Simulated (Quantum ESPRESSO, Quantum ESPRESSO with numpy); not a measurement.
# BN: strain of the first free axis against imposed strain, fitted and tested on a withheld row

System: BN, 1 B and 1 N in the cell. From the study “BN under biaxial strain, [001] free”.

Method: DFT PBEsol, scalar-relativistic, plane waves, GBRV ultrasoft pseudopotentials (Quantum ESPRESSO 7.5). Settings shared by all rows: cutoff 45 Ry, 8×8×8 k-mesh. Under compression the gap changes by -121 meV for each per cent of compression (line through 5 points, worst residual 1 meV). Under tension the gap changes by -265 meV for each per cent of tension (line through 5 points, worst residual 4 meV). The strain splits the valence top: the next level lies 74 meV below it at -0.5 % and 71 meV below it at +0.5 %. Without spin–orbit coupling, spacings that are not well above its splitting, and the hole masses, are not those of the real crystal. Semilocal functionals usually give gaps that are too small, and light masses that are too light along with them.

In-plane strain imposed, axis [001] free.

Computed values, one withheld:

| imposed strain | strain of the first free axis |
| --- | --- |
| -0.02 | 0.00912 |
| -0.015 | 0.00687 |
| -0.01 | 0.00461 |
| -0.005 | 0.00230 |
| 0 | ? |
| 0.005 | -0.00228 |
| 0.01 | -0.00461 |
| 0.015 | -0.00692 |
| 0.02 | -0.00925 |

What strain of the first free axis should the row at imposed strain = 0 hold? Fit a suitable law to the other rows.

**Law.** Within linear elasticity a free axis answers in proportion to the imposed strain x; a constant takes up the residual stress of the start and a quadratic term the anharmonic part. In symbols, η = c0 + c1 x + c2 x².

**Fit.** Least squares on 8 rows gives c0 = 1.8081e-5, c1 = -0.459567 and c2 = -0.203101.

| imposed strain | computed | fit | computed − fit |
| --- | --- | --- | --- |
| -0.02 | 0.00912 | 0.009128 | -0.000008 |
| -0.015 | 0.00687 | 0.006866 | 0.000004 |
| -0.01 | 0.00461 | 0.004593 | 0.000017 |
| -0.005 | 0.00230 | 0.002311 | -0.000011 |
| 0.005 | -0.00228 | -0.002285 | 0.000005 |
| 0.01 | -0.00461 | -0.004598 | -0.000012 |
| 0.015 | -0.00692 | -0.006921 | 0.000001 |
| 0.02 | -0.00925 | -0.009254 | 0.000004 |

The ratio is c1 = -0.46, which is −2C12/C11.

**Prediction.** At imposed strain = 0 the law predicts 0.000018. The computed value is 0.00003, 0.000012 above the prediction. The row lies between fitted rows, so this is an interpolation. The miss is 1.3 times the rms residual of the fit, 0.000009.

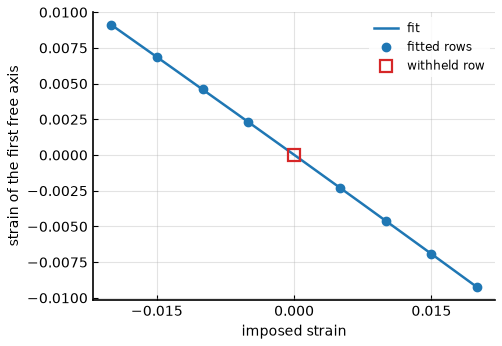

The rows, the fitted law and the withheld row.

Wall times in the study that this comes from, which may hold more runs than are used here (Quantum ESPRESSO's pw.x, PBEsol, BN, 2 atoms, cutoff 45 Ry), all on 3 MPI ranks of Intel Xeon at 2.80GHz (Skylake/Cascade Lake), shared host:

| run | k-mesh | dense mesh | runs | wall time |
| --- | --- | --- | --- | --- |
| SCF | 8×8×8 | – | 20 | 3.2 to 4.4 s each |
| cell relaxation | 8×8×8 | – | 1 | 8.5 s |
| states at fixed density | 16×16×16 | 16×16×16 | 1 | 11 s |
| bands at fixed density | – | – | 36 | 2.5 to 10 s each |
| states at fixed density | 12×12×12 | 12×12×12 | 8 | 5.2 to 6.8 s each |

Each time is that of one step. Some steps read the files of earlier runs, which need not all be listed here.

[Hosts, paths, dates, database ids (printed as entryN), source tags and the programs' standing remarks are cut or masked in the printed files.]
